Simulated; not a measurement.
# Preparing SiO2 (P3_121) as a host crystal, part 3 of 3

Aim: the runs on the perfect crystal SiO2 (P3_121) that a defect calculation needs first.

Plane-wave PAW DFT, r2SCAN; relaxation of the host's cell and atoms; PAW set soft_1 (the session's first sound run).

So far. Step 3 (Dielectric tensors of the host): The principal values of the electronic dielectric tensor are 2.49, 2.49 and 2.52. The principal values of the static dielectric tensor are 4.64, 4.64 and 4.86.

### 7. Defect free supercell relaxed from displaced atoms

This step: plane-wave PAW DFT, r2SCAN; relaxation of the defect-free supercell from random displacements, a test of the host's stability; PAW set soft_1.

pristine.rattled/input.yaml reads:

```yaml
crystal:
  lattice:
    - [9.8422041343, 0.0, 0.0]
    - [-4.9211020672, 8.5235988096, 0.0]
    - [0.0, 0.0, 10.8330695259]
  atoms:
    - { symbol: Si, position: [0.2655143582, 0.2655143582, 0.0] }
    - { symbol: Si, position: [0.0, 0.2344856418, 0.3333333334] }
    - { symbol: Si, position: [0.2344856418, 0.0, 0.1666666666] }
    - { symbol: O, position: [0.1345190254, 0.2066064985, 0.3922921182] }
    - { symbol: O, position: [0.2933935015, 0.4279125269, 0.0589587848] }
    - { symbol: O, position: [0.0720874731, 0.3654809746, 0.2256254514] }
    - { symbol: O, position: [0.2066064985, 0.1345190254, 0.1077078818] }
    - { symbol: O, position: [0.3654809746, 0.0720874731, 0.2743745486] }
    - { symbol: O, position: [0.4279125269, 0.2933935015, 0.4410412152] }
    - { symbol: Si, position: [0.2655143582, 0.2655143582, 0.5] }
    - { symbol: Si, position: [0.0, 0.2344856418, 0.8333333333] }
    - { symbol: Si, position: [0.2344856418, 0.0, 0.6666666666] }
    - { symbol: O, position: [0.1345190254, 0.2066064985, 0.8922921182] }
    - { symbol: O, position: [0.2933935015, 0.4279125269, 0.5589587848] }
    - { symbol: O, position: [0.0720874731, 0.3654809746, 0.7256254514] }
    - { symbol: O, position: [0.2066064985, 0.1345190254, 0.6077078818] }
    - { symbol: O, position: [0.3654809746, 0.0720874731, 0.7743745486] }
    - { symbol: O, position: [0.4279125269, 0.2933935015, 0.9410412152] }
    - { symbol: Si, position: [0.2655143582, 0.7655143582, 0.0] }
    - { symbol: Si, position: [0.0, 0.7344856418, 0.3333333334] }
    - { symbol: Si, position: [0.2344856418, 0.5, 0.1666666666] }
    - { symbol: O, position: [0.1345190254, 0.7066064985, 0.3922921182] }
    - { symbol: O, position: [0.2933935015, 0.9279125269, 0.0589587848] }
    - { symbol: O, position: [0.0720874731, 0.8654809746, 0.2256254514] }
    - { symbol: O, position: [0.2066064985, 0.6345190254, 0.1077078818] }
    - { symbol: O, position: [0.3654809746, 0.5720874731, 0.2743745486] }
    - { symbol: O, position: [0.4279125269, 0.7933935015, 0.4410412152] }
    - { symbol: Si, position: [0.2655143582, 0.7655143582, 0.5] }
    - { symbol: Si, position: [0.0, 0.7344856418, 0.8333333333] }
    - { symbol: Si, position: [0.2344856418, 0.5, 0.6666666666] }
    - { symbol: O, position: [0.1345190254, 0.7066064985, 0.8922921182] }
    - { symbol: O, position: [0.2933935015, 0.9279125269, 0.5589587848] }
    - { symbol: O, position: [0.0720874731, 0.8654809746, 0.7256254514] }
    - { symbol: O, position: [0.2066064985, 0.6345190254, 0.6077078818] }
    - { symbol: O, position: [0.3654809746, 0.5720874731, 0.7743745486] }
    - { symbol: O, position: [0.4279125269, 0.7933935015, 0.9410412152] }
    - { symbol: Si, position: [0.7655143582, 0.2655143582, 0.0] }
    - { symbol: Si, position: [0.5, 0.2344856418, 0.3333333334] }
    - { symbol: Si, position: [0.7344856418, 0.0, 0.1666666666] }
    - { symbol: O, position: [0.6345190254, 0.2066064985, 0.3922921182] }
    - { symbol: O, position: [0.7933935015, 0.4279125269, 0.0589587848] }
    - { symbol: O, position: [0.5720874731, 0.3654809746, 0.2256254514] }
    - { symbol: O, position: [0.7066064985, 0.1345190254, 0.1077078818] }
    - { symbol: O, position: [0.8654809746, 0.0720874731, 0.2743745486] }
    - { symbol: O, position: [0.9279125269, 0.2933935015, 0.4410412152] }
    - { symbol: Si, position: [0.7655143582, 0.2655143582, 0.5] }
    - { symbol: Si, position: [0.5, 0.2344856418, 0.8333333333] }
    - { symbol: Si, position: [0.7344856418, 0.0, 0.6666666666] }
    - { symbol: O, position: [0.6345190254, 0.2066064985, 0.8922921182] }
    - { symbol: O, position: [0.7933935015, 0.4279125269, 0.5589587848] }
    - { symbol: O, position: [0.5720874731, 0.3654809746, 0.7256254514] }
    - { symbol: O, position: [0.7066064985, 0.1345190254, 0.6077078818] }
    - { symbol: O, position: [0.8654809746, 0.0720874731, 0.7743745486] }
    - { symbol: O, position: [0.9279125269, 0.2933935015, 0.9410412152] }
    - { symbol: Si, position: [0.7655143582, 0.7655143582, 0.0] }
    - { symbol: Si, position: [0.5, 0.7344856418, 0.3333333334] }
    - { symbol: Si, position: [0.7344856418, 0.5, 0.1666666666] }
    - { symbol: O, position: [0.6345190254, 0.7066064985, 0.3922921182] }
    - { symbol: O, position: [0.7933935015, 0.9279125269, 0.0589587848] }
    - { symbol: O, position: [0.5720874731, 0.8654809746, 0.2256254514] }
    - { symbol: O, position: [0.7066064985, 0.6345190254, 0.1077078818] }
    - { symbol: O, position: [0.8654809746, 0.5720874731, 0.2743745486] }
    - { symbol: O, position: [0.9279125269, 0.7933935015, 0.4410412152] }
    - { symbol: Si, position: [0.7655143582, 0.7655143582, 0.5] }
    - { symbol: Si, position: [0.5, 0.7344856418, 0.8333333333] }
    - { symbol: Si, position: [0.7344856418, 0.5, 0.6666666666] }
    - { symbol: O, position: [0.6345190254, 0.7066064985, 0.8922921182] }
    - { symbol: O, position: [0.7933935015, 0.9279125269, 0.5589587848] }
    - { symbol: O, position: [0.5720874731, 0.8654809746, 0.7256254514] }
    - { symbol: O, position: [0.7066064985, 0.6345190254, 0.6077078818] }
    - { symbol: O, position: [0.8654809746, 0.5720874731, 0.7743745486] }
    - { symbol: O, position: [0.9279125269, 0.7933935015, 0.9410412152] }
basis:
  ecutwfc: 500
  xc_grid: 2
hamiltonian:
  xc: r2scan
  pseudopotentials: { kind: paw, paw: { folder: soft_1 } }
kpoints:
  mp_grid: { grid: [1, 1, 1], shift: [0.25, 0.25, 0.25] }
scf:
  occupations: { method: fermi_dirac, width: 0.01 }
  max_iter: 80
output:
  forces: true
relax:
  f_tol: 0.01
  max_steps: 120
  random_displacement: { amplitude: 0.08, seed: 8211 }
checkpoint:
  write: "../pristine.rattled.run"
  compress: false
  write_wavefunctions: false
  write_every: 100000
```

Launch:

```sh
dft run input.yaml --threads 8 --pin off --max-ram 22609MiB --backend cpu --events-out ev --progress --plain --runs-dir out
```

Numbers of over 12 decimals in the logs are rounded to 6 here.

Output:

```text
[...]
Crystal: 72 atoms, lattice volume = 908.797 Å³
Basis set: ecut = 500 eV, 23025 PW (Γ), exchange–correlation on 144×144×160 points (8 copies of the dense FFT grid, shifted against one another)
Bands: 264, of which v1, the nominal top of the filled ones, is band 192 counted from 1 (191 counted from 0)
Symmetry: 1 space group operations
k-points: 1
[...]
SCF iter   1: F=—  HF=-42745.126966 eV  |F-HF|=—  |Δ(HF+E_count)|=         —  Δρ=1.32e-1  dr2=1.45e2  dr2_τ=1.67e1  ethr=3.10e-3  ⟨swp⟩=6.0  Hψ=1176  notcnv=0  defer=36
[...]
SCF iter   9: F=-42714.798576 eV  HF=-42714.798576 eV  |F-HF|=3.17e-8  |Δ(HF+E_count)|=   1.85e-6  Δρ=5.76e-6  dr2=2.53e-7  dr2_τ=3.45e-8  ethr=6.51e-10  ⟨swp⟩=5.0  Hψ=803  notcnv=0
SCF 1 converged in 9 iterations: F = -42714.798576 eV  dr2 = 2.53e-7
[...]
relax step   1: F+E_penalty+E_count = -42714.79857598 eV  Δ(F+E_penalty+E_count) = +0.000e0 eV  max|allowed force component| = 7.476e0 eV/Å  Δτ_max = 0.0000 Å  (9 SCF iters, dr2 threshold 2.50e-6 eV, accepted)
[...]
relax step   2: F+E_penalty+E_count = -42719.41290062 eV  Δ(F+E_penalty+E_count) = -4.614e0 eV  max|allowed force component| = 3.874e0 eV/Å  Δτ_max = 0.0627 Å  (6 SCF iters, dr2 threshold 1.00e-4 eV, accepted)
relax step   3: F+E_penalty+E_count = -42722.40674432 eV  Δ(F+E_penalty+E_count) = -2.994e0 eV  max|allowed force component| = 1.167e-1 eV/Å  Δτ_max = 0.0871 Å  (6 SCF iters, dr2 threshold 1.00e-4 eV, accepted)
relax step   4: F+E_penalty+E_count = -42722.41534378 eV  Δ(F+E_penalty+E_count) = -8.599e-3 eV  max|allowed force component| = 6.356e-3 eV/Å  Δτ_max = 0.0462 Å  (8 SCF iters, dr2 threshold 8.52e-7 eV, accepted)
[...]
SCF iter   2: F=-42722.415344 eV  HF=-42722.415344 eV  |F-HF|=1.70e-9  |Δ(HF+E_count)|=   1.64e-9  Δρ=1.44e-6  dr2=1.42e-8  dr2_τ=9.25e-10  ethr=1.32e-11  ⟨swp⟩=3.0  Hψ=594  notcnv=0
SCF 5 converged in 2 iterations: F = -42722.415344 eV  dr2 = 1.42e-8
relax step   5: F+E_penalty+E_count = -42722.41534379 eV  Δ(F+E_penalty+E_count) = -6.316e-9 eV  max|allowed force component| = 6.361e-3 eV/Å  Δτ_max = 0.0000 Å  (2 SCF iters, accepted)
[...]
SCF iter   2: F=-42722.415344 eV  HF=-42722.415344 eV  |F-HF|=2.55e-10  |Δ(HF+E_count)|=  1.53e-10  Δρ=7.67e-7  dr2=4.40e-9  dr2_τ=2.94e-10  ethr=3.71e-12  ⟨swp⟩=3.0  Hψ=469  notcnv=0
SCF 6 converged in 2 iterations: F = -42722.415344 eV  dr2 = 4.40e-9
SCF converged after 2 iterations
Free energy (F): -42722.415344 eV
[...]
Internal energy: -42722.415344 eV  (E = F + TS)
E sigma→0 (E₀):  -42722.415344 eV
Fermi energy:    5.703642 eV
[...]
--- Forces (eV/Å), atoms counted from 1 ---
  atom   1  Si     0.00179822     0.00031457    -0.00636630
  atom   2  Si    -0.00261574     0.00049944     0.00530513
  atom   3  Si     0.00295086     0.00057934    -0.00438497
  atom   4  O      0.00116479    -0.00341355    -0.00118677
  atom   5  O      0.00027063     0.00023702     0.00283714
  atom   6  O     -0.00270351     0.00233474     0.00359714
  atom   7  O     -0.00069414    -0.00333409     0.00285067
  atom   8  O     -0.00146836    -0.00450947     0.00133948
  atom   9  O      0.00201485     0.00001213    -0.00477825
  atom  10  Si    -0.00287628     0.00347894     0.00441785
  atom  11  Si     0.00101294     0.00057580    -0.00376625
  atom  12  Si    -0.00116713     0.00429942    -0.00294119
  atom  13  O      0.00050777    -0.00086467     0.00146022
  atom  14  O      0.00068540     0.00036787    -0.00220808
  atom  15  O     -0.00256092    -0.00185366     0.00240971
  atom  16  O     -0.00124992    -0.00073075    -0.00078121
  atom  17  O      0.00287868     0.00142842    -0.00187575
  atom  18  O     -0.00116786     0.00204251     0.00228879
  atom  19  Si     0.00288433     0.00074966    -0.00522064
  atom  20  Si     0.00144994     0.00114579     0.00351637
  atom  21  Si     0.00049602    -0.00308264     0.00072966
  atom  22  O     -0.00243401    -0.00317451    -0.00201874
  atom  23  O     -0.00017061     0.00069583     0.00362680
  atom  24  O      0.00336108    -0.00200098     0.00018862
  atom  25  O     -0.00248524    -0.00054184     0.00215230
  atom  26  O     -0.00114082    -0.00181665    -0.00351481
  atom  27  O     -0.00371806    -0.00000238     0.00020460
  atom  28  Si     0.00149186    -0.00054767     0.00300333
  atom  29  Si     0.00154125     0.00069767    -0.00546008
  atom  30  Si     0.00619687    -0.00181948    -0.00121570
  atom  31  O     -0.00085683     0.00015699     0.00092650
  atom  32  O     -0.00106667     0.00244008     0.00205227
  atom  33  O     -0.00174089    -0.00345332     0.00104401
  atom  34  O     -0.00322943     0.00206555    -0.00042356
  atom  35  O      0.00015222    -0.00315479     0.00023216
  atom  36  O      0.00056705     0.00255243     0.00200280
  atom  37  Si     0.00030192    -0.00106877    -0.00398644
  atom  38  Si    -0.00022793     0.00182735     0.00620002
  atom  39  Si     0.00067215     0.00101066    -0.00164707
  atom  40  O     -0.00168034    -0.00214498    -0.00360414
[...]
atom  61  O      0.00122549     0.00486573     0.00276531
  atom  62  O     -0.00309161    -0.00320815     0.00139827
  atom  63  O      0.00387447     0.00352297    -0.00432021
  atom  64  Si    -0.00100495     0.00461733     0.00610470
  atom  65  Si    -0.00305790    -0.00254550    -0.00293214
  atom  66  Si    -0.00247886    -0.00056515    -0.00061570
  atom  67  O      0.00453558    -0.00048711    -0.00043770
  atom  68  O      0.00468513     0.00130188    -0.00307563
  atom  69  O      0.00181103    -0.00220407    -0.00027269
  atom  70  O     -0.00160719    -0.00057243    -0.00356700
  atom  71  O      0.00305769     0.00073191    -0.00108440
  atom  72  O      0.00038811     0.00100368     0.00082620
  max |Σ_I F_I| component: 1.41e-3 eV/Å
--- Relaxed structure (5 steps of the walk, 5 accepted, 0 SCFs on fresh bases) ---
  F+E_penalty+E_count = -42722.41534379 eV   max|allowed force component| = 6.361e-3 eV/Å
  atoms:
    - { symbol: Si, position: [0.265546, 0.265870, -0.000385] }
    - { symbol: Si, position: [2.054411740731732e-5, 0.234521, 0.332909] }
    - { symbol: Si, position: [0.234205, 0.000337, 0.166415] }
    - { symbol: O, position: [0.134552, 0.206777, 0.392015] }
    - { symbol: O, position: [0.293683, 0.428495, 0.058329] }
    - { symbol: O, position: [0.072008, 0.364967, 0.224787] }
    - { symbol: O, position: [0.206681, 0.135119, 0.107525] }
    - { symbol: O, position: [0.365435, 0.072290, 0.273970] }
    - { symbol: O, position: [0.427913, 0.293331, 0.440845] }
    - { symbol: Si, position: [0.265470, 0.265341, 0.499798] }
    - { symbol: Si, position: [-0.000234, 0.234430, 0.832996] }
    - { symbol: Si, position: [0.234190, -0.000454, 0.666380] }
    - { symbol: O, position: [0.134460, 0.206808, 0.891943] }
    - { symbol: O, position: [0.293533, 0.427693, 0.559000] }
    - { symbol: O, position: [0.071792, 0.365292, 0.725162] }
    - { symbol: O, position: [0.206385, 0.134083, 0.607341] }
    - { symbol: O, position: [0.364618, 0.071545, 0.774521] }
    - { symbol: O, position: [0.427880, 0.293530, 0.940662] }
    - { symbol: Si, position: [0.265061, 0.765563, -0.000239] }
    - { symbol: Si, position: [-5.516807896460696e-5, 0.734744, 0.332991] }
    - { symbol: Si, position: [0.234423, 0.500046, 0.166222] }
    - { symbol: O, position: [0.134852, 0.707194, 0.391604] }
    - { symbol: O, position: [0.292639, 0.927904, 0.058613] }
    - { symbol: O, position: [0.071721, 0.866117, 0.225521] }
    - { symbol: O, position: [0.206505, 0.634680, 0.107560] }
    - { symbol: O, position: [0.365054, 0.571847, 0.274227] }
    - { symbol: O, position: [0.428105, 0.793484, 0.440634] }
    - { symbol: Si, position: [0.265615, 0.765552, 0.499484] }
    - { symbol: Si, position: [-0.000487, 0.734112, 0.832975] }
    - { symbol: Si, position: [0.234256, 0.499920, 0.666335] }
    - { symbol: O, position: [0.133986, 0.706247, 0.892056] }
    - { symbol: O, position: [0.293693, 0.927866, 0.558772] }
    - { symbol: O, position: [0.071654, 0.864659, 0.724921] }
    - { symbol: O, position: [0.206324, 0.634181, 0.606939] }
    - { symbol: O, position: [0.364997, 0.572417, 0.774213] }
    - { symbol: O, position: [0.427571, 0.793792, 0.940760] }
    - { symbol: Si, position: [0.765219, 0.265335, -0.000299] }
    - { symbol: Si, position: [0.500027, 0.234605, 0.333006] }
    - { symbol: Si, position: [0.734477, -4.43694666315737e-5, 0.166409] }
    - { symbol: O, position: [0.634591, 0.206720, 0.391886] }
    - { symbol: O, position: [0.793044, 0.427781, 0.058508] }
    - { symbol: O, position: [0.572134, 0.365688, 0.225369] }
    - { symbol: O, position: [0.706547, 0.134475, 0.107521] }
    - { symbol: O, position: [0.865130, 0.071974, 0.274380] }
    - { symbol: O, position: [0.928148, 0.293882, 0.440485] }
    - { symbol: Si, position: [0.765687, 0.265714, 0.499541] }
    - { symbol: Si, position: [0.499585, 0.234042, 0.833076] }
    - { symbol: Si, position: [0.734325, -6.171357130816397e-5, 0.666334] }
    - { symbol: O, position: [0.634056, 0.206107, 0.892064] }
    - { symbol: O, position: [0.793434, 0.428033, 0.558589] }
    - { symbol: O, position: [0.571593, 0.364549, 0.724985] }
    - { symbol: O, position: [0.706993, 0.134741, 0.607271] }
    - { symbol: O, position: [0.865229, 0.071915, 0.774149] }
    - { symbol: O, position: [0.927633, 0.293350, 0.940660] }
    - { symbol: Si, position: [0.765397, 0.765727, -0.000420] }
    - { symbol: Si, position: [0.499915, 0.734268, 0.332921] }
    - { symbol: Si, position: [0.734423, 0.500158, 0.166210] }
    - { symbol: O, position: [0.634431, 0.706355, 0.391862] }
    - { symbol: O, position: [0.793724, 0.928232, 0.058656] }
    - { symbol: O, position: [0.572049, 0.864990, 0.225013] }
    - { symbol: O, position: [0.706389, 0.634527, 0.107165] }
    - { symbol: O, position: [0.865653, 0.572429, 0.273744] }
    - { symbol: O, position: [0.927617, 0.792909, 0.441058] }
    - { symbol: Si, position: [0.765136, 0.765077, 0.499805] }
    - { symbol: Si, position: [0.499647, 0.734839, 0.833077] }
    - { symbol: Si, position: [0.734022, 0.499564, 0.666377] }
    - { symbol: O, position: [0.634224, 0.707041, 0.892004] }
    - { symbol: O, position: [0.792990, 0.927474, 0.558761] }
    - { symbol: O, position: [0.571707, 0.865713, 0.725264] }
    - { symbol: O, position: [0.706029, 0.634088, 0.607561] }
    - { symbol: O, position: [0.864611, 0.571597, 0.774399] }
    - { symbol: O, position: [0.927716, 0.793549, 0.940514] }
```

Wall time 48 s (8 threads of Arm Neoverse V2, shared host); peak memory 2 GiB.

The steps of the relaxation:

```tsv
step	energy less that of the first step (eV)	largest force component (eV/Å)
1	0.0000	7.4757
2	-4.6143	3.8735
3	-7.6082	0.1167
4	-7.6168	0.0064
5	-7.6168	0.0064
```

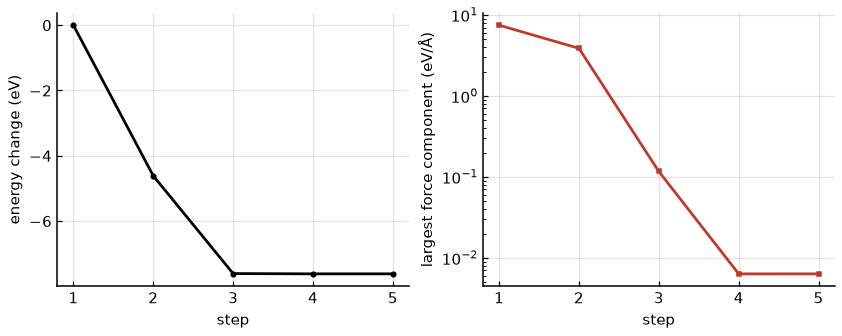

Energy and largest force along the relaxation.

The relaxation ends 106 meV an atom lower than the displaced start, with a largest force component of 0.0064 eV/Å.

### 8. What came out

```json
{
  "primitive cell vectors, lengths": "4.921, 4.921, 5.417 Å",
  "electronic dielectric constant": "principal values (2.49, 2.49, 2.52)",
  "static dielectric constant": "principal values (4.64, 4.64, 4.86)",
  "gap on the k-mesh of the response run (PBEsol)": "5.83 eV",
  "supercell relaxed in its symmetry less the displaced and relaxed one": "0.000 eV",
  "energy an atom at one point at (¼, ¼, ¼) less that on the dense mesh": "0.000 eV"
}
```

In words: Step 7: The energy fell by 7.617 eV from the randomly displaced start; against the sites as typed, O51 ends farthest off, by 0.01 Å, once the mean shift is taken out. The displaced cell ends within 0.01 eV of the symmetric one relaxed in its symmetry, so no lower structure shows in this supercell. The k-mesh can miss the band edges, so this gap is an upper bound at this level. All at zero temperature.

[Logs are printed without paths, hosts, clocks, repeated set-up lines and the standing remarks that a program may print on its own settings, such as how far it seeks lower states.]

[Hosts, paths, dates, database ids (printed as entryN), source tags and the programs' standing remarks are cut or masked in the printed files.]

[Runs of the host that timed out are not shown.]

[For some hosts the program warned that the k-mesh of the response run may be too coarse for force constants and the static dielectric constant; such warnings are not always shown.]
